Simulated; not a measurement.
## Single-point calculation, with input and output: CuPd

- system: CuPd (Pm-3m, 2 atoms in the cell)
- method: DFT, PBE, plane waves, PAW, Ueff = 20 eV on Pd d, no spin polarisation

The structure derives from an entry of the Crystallography Open Database. Some settings of this run were made unusual or wrong on purpose. Figures and captions count atoms from 1; the log counts them from 0 in places.

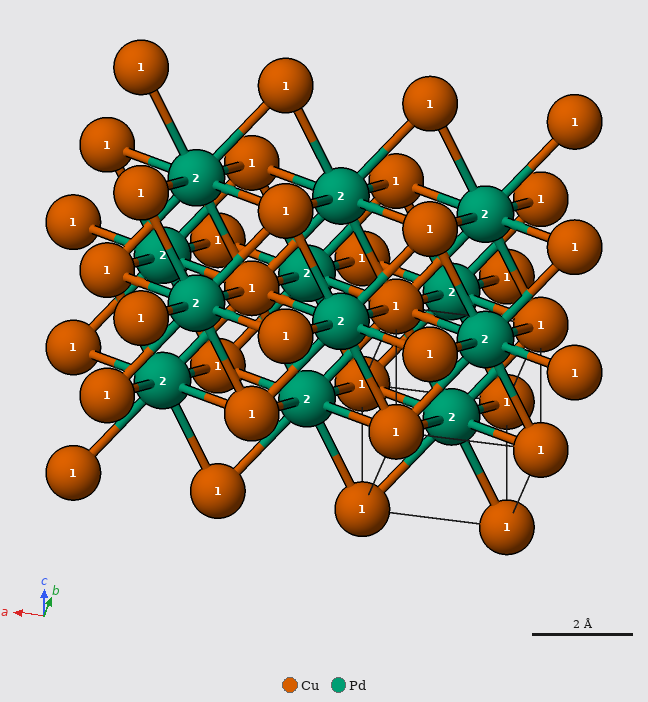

*The structure as given in the input (ball-and-stick view of the cell of the calculation, repeated 3 × 2 × 2, seen at an oblique angle; atoms are numbered from 1 in the order of the input). An atom can appear more than once, as a periodic image.*

Near neighbours in the periodic cell (some may lie outside the picture): Cu has 8 Pd at 2.59 Å; Pd has 8 Cu at 2.59 Å.

### Input
```yaml
crystal:
  lattice:
    - [2.9880002139, 0.0, 0.0]
    - [0.0, 2.9880002139, 0.0]
    - [0.0, 0.0, 2.9880002139]
  atoms:
    - { symbol: Cu, position: [0.0, 0.0, 0.0] }
    - { symbol: Pd, position: [0.5, 0.5, 0.5] }
basis:
  ecutwfc: 420
  ecutrho_ratio: 4
kpoints:
  mp_grid: { grid: [12, 12, 12] }
hamiltonian:
  xc: pbe
  hubbard: { sites: [{ species: Pd, l: d, u_eff: 20.0 }] }
scf:
  occupations: { method: gaussian, width: 0.05 }
  max_iter: 50
output:
  forces: true
  stress: true
```

Run on 4 threads of Arm Neoverse V1, 24 GiB of memory available, shared host.

Command:
```bash
dft run input.yaml --threads 4 --pin off --max-ram 9216MiB --backend cpu --events-out ev --progress --plain --runs-dir out
```

### Log
```
Cu: projections on atomic orbitals take those of the free atom [Ne] 3s2 3p6 3d10 4s1, of charge +0.00 (hamiltonian.pseudopotentials.projection_atoms); the dataset's partial waves leave at most 2.0e-6 of an orbital's norm unspanned inside its sphere
Pd: projections on atomic orbitals take those of the free atom [Ar 3d10] 4s2 4p6 4d10, of charge +0.00 (hamiltonian.pseudopotentials.projection_atoms); the dataset's partial waves leave at most 1.0e-5 of an orbital's norm unspanned inside its sphere
Engine: dft, aarch64-unknown-linux-gnu
Pseudopotentials: kind: paw
Pseudopotential: Cu, paw, valence charge 19, recommended cutoff 420 eV (normal), Cu.paw
Pseudopotential: Pd, paw, valence charge 18, recommended cutoff 420 eV (normal), Pd.paw
Functional definition: PBE
  parameter kappa = 0.804
  parameter beta = 0.06672455060314922
  exchange = pbe_x(kappa = kappa, mu = beta*pi^2/3)
  correlation = pbe_c(beta = beta)
Crystal: 2 atoms, lattice volume = 26.677 Å³
Basis set: ecut = 420 eV, 485 PW (Γ), exchange–correlation on 40×40×40 points (8 copies of the dense FFT grid, shifted against one another)
Bands: 23, of which v1, the nominal top of the filled ones, is band 19 counted from 1 (18 counted from 0)
Symmetry: 48 space group operations
Space group: Pm-3m (ITA 221), of the structure as read, at distance tolerance 3.0e-5 Å
k-points: 84 of 1728
Non-local potential: Cu, projectors of the file, l = 0: 3, l = 1: 2, l = 2: 3, l = 3: 1
Non-local potential: Pd, projectors of the file, l = 0: 2, l = 1: 2, l = 2: 2, l = 3: 1
PAW form: soft (Blöchl's): semilocal exchange-correlation on the pseudo side does not see the compensation charge
PAW one-centre angular grid: Cu, 590 points (default); XC on 64 Gauss nodes
PAW one-centre angular grid: Pd, 590 points (default); XC on 64 Gauss nodes
Initial density: superposition of atomic densities (chi_scale 0.1, normalization cell, long waves kept (reshape's long-wave potential 0.00 eV rms))
Initial wavefunctions: pseudopotential atomic-orbital guess
Functional: x = pbe(κ = 0.804, μ = 0.2195149727645171), c = pbe(β = 0.06672455060314922)
SCF iter   1: F=—  HF=-13596.459809 eV  |F-HF|=—  |Δ(HF+E_count)|=         —  Δρ=7.80e-2  dr2=1.42e0  ethr=3.10e-3  ⟨swp⟩=5.2  Hψ=7582  notcnv=0
preconditioner: auto → none  [insulator: Δε(μ)=0.113 eV  Ē_g=14.451 eV  σ=0.050 eV  W_gap=0.83  n_scr=6 (ndim 8)  ℏωp=32.9 eV  f_vac=0.000  D(μ)=0.40/eV (n_scr^D=0)  ε∞_Penn≈6.2]
SCF iter   2: F=—  HF=-13596.190648 eV  |F-HF|=—  |Δ(HF+E_count)|=   2.69e-1  Δρ=4.46e-2  dr2=2.45e-1  ethr=3.10e-3  ⟨swp⟩=2.2  Hψ=3901  notcnv=0  defer=41
SCF iter   3: F=—  HF=-13596.158959 eV  |F-HF|=—  |Δ(HF+E_count)|=   3.17e-2  Δρ=4.65e-2  dr2=3.96e-1  ethr=6.61e-4  ⟨swp⟩=2.2  Hψ=3972  notcnv=0  defer=41
SCF iter   4: F=—  HF=-13596.109999 eV  |F-HF|=—  |Δ(HF+E_count)|=   4.90e-2  Δρ=1.65e-2  dr2=4.83e-2  ethr=6.61e-4  ⟨swp⟩=2.0  Hψ=2942  notcnv=0  defer=42
SCF iter   5: F=—  HF=-13596.105807 eV  |F-HF|=—  |Δ(HF+E_count)|=   4.19e-3  Δρ=4.70e-3  dr2=3.94e-3  ethr=1.31e-4  ⟨swp⟩=2.0  Hψ=2241  notcnv=0  defer=42
SCF iter   6: F=—  HF=-13596.105609 eV  |F-HF|=—  |Δ(HF+E_count)|=   1.98e-4  Δρ=6.23e-4  dr2=6.99e-5  ethr=1.06e-5  ⟨swp⟩=2.0  Hψ=2214  notcnv=0  defer=42
SCF iter   7: F=—  HF=-13596.105616 eV  |F-HF|=—  |Δ(HF+E_count)|=   7.06e-6  Δρ=1.35e-4  dr2=2.55e-6  ethr=1.89e-7  ⟨swp⟩=1.2  Hψ=1920  notcnv=0  defer=42
SCF iter   8: F=-13596.105615 eV  HF=-13596.105615 eV  |F-HF|=1.97e-8  |Δ(HF+E_count)|=   5.71e-7  Δρ=1.47e-5  dr2=2.98e-8  ethr=2.70e-10  ⟨swp⟩=3.0  Hψ=7595  notcnv=0
SCF 1 converged in 8 iterations: F = -13596.105615 eV  dr2 = 2.98e-8
  greatest PAW one-centre occupation: 1.000 electrons in one spin orbital (limit 2), on the Cu atom at site 0 (counted from 0), in its partial waves of l = 0
```

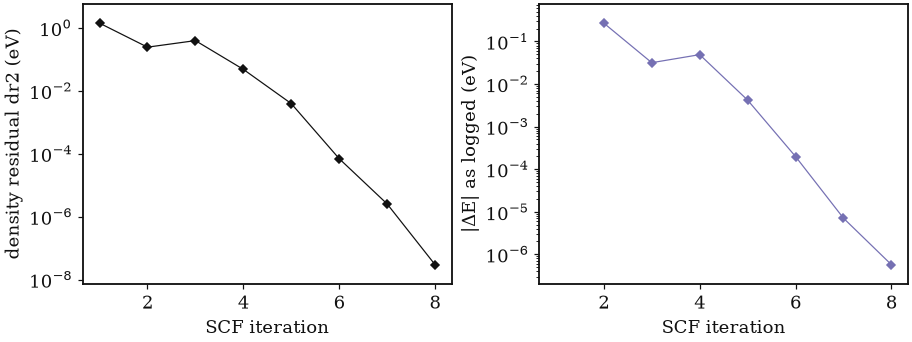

*Convergence of the self-consistent field: density residual dr2 and size of the energy change against the SCF iteration.*

The residual falls almost steadily, with no more than small rises.

```
SCF converged after 8 iterations
Free energy (F): -13596.105615 eV
Harris-Foulkes:  -13596.105615 eV  (|F-HF|=1.97e-8)
Internal energy: -13596.104861 eV  (E = F + TS)
E sigma→0 (E₀):  -13596.105238 eV
Entropy (-TS):   -0.000754 eV (-0.377 meV/atom)
Fermi energy:    16.854798 eV
--- Per-component energies (eV) ---
  E_band       = -560.499117
  E_kinetic    = 824.025093
  E_local      = -5925.128769  (includes V_loc(G=0)·N_el)
  E_nonlocal   = 617.707642
  E_hartree    = 2572.189112
  E_xc         = -258.528985
  E_vxc        = -327.537869  (∫ρ·V_xc dr)
  E_hubbard    = 1.106648  (on-site DFT+U / exact-exchange correction)
  E_vhub       = -96.666968  (the Hubbard potential's part of the band-sum identity)
  E_paw        = -5422.629199  (= ΣΔE_a)
  E_vpaw       = -797.287102  (= ΣTr[D̂ρ^β])
  E_aug_tail   = 0.000453  (compensation charges beyond the density's cutoff)
  E_ewald      = -6004.846855
  E_smearing   = -0.000754  (= −TS)
  E_closure    = 0.000000  (closes the sum)
  Σ components = -13596.105615   (vs F -13596.105615, Δ=0.00e0)
--- Forces (eV/Å), atoms counted from 1 ---
  atom   1  Cu    -0.00000000    -0.00000000     0.00000000
  atom   2  Pd     0.00000000     0.00000000     0.00000000
  max |Σ_I F_I| component: 1.18e-28 eV/Å
--- Stress (GPa, compression-positive) ---
        8.099382      -0.000000       0.000000
       -0.000000       8.099382       0.000000
        0.000000       0.000000       8.099382
  P = ⅓ Tr σ = 8.0994 GPa (80.994 kbar)
Occupation matrices written to [file]
```

### Outcome

```tsv
quantity	value
outcome	converged
space group (tolerance 0.01 Å)	Pm-3m (221)
electrons treated	37
free energy	−13596.1056 eV
Fermi energy	16.855 eV
pressure	8.10 GPa
largest force (length of the vector)	under 0.001 eV/Å
wall time	1.5 s (CPU time 5 s)
peak memory	0.36 GiB
```

### What went wrong

A setting was made wrong on purpose: an enormous or negative U (`hamiltonian.hubbard`). Such a U drives the occupations to unphysical values. The run converged all the same; its numbers are those of the faulty input and shouldn't be used.
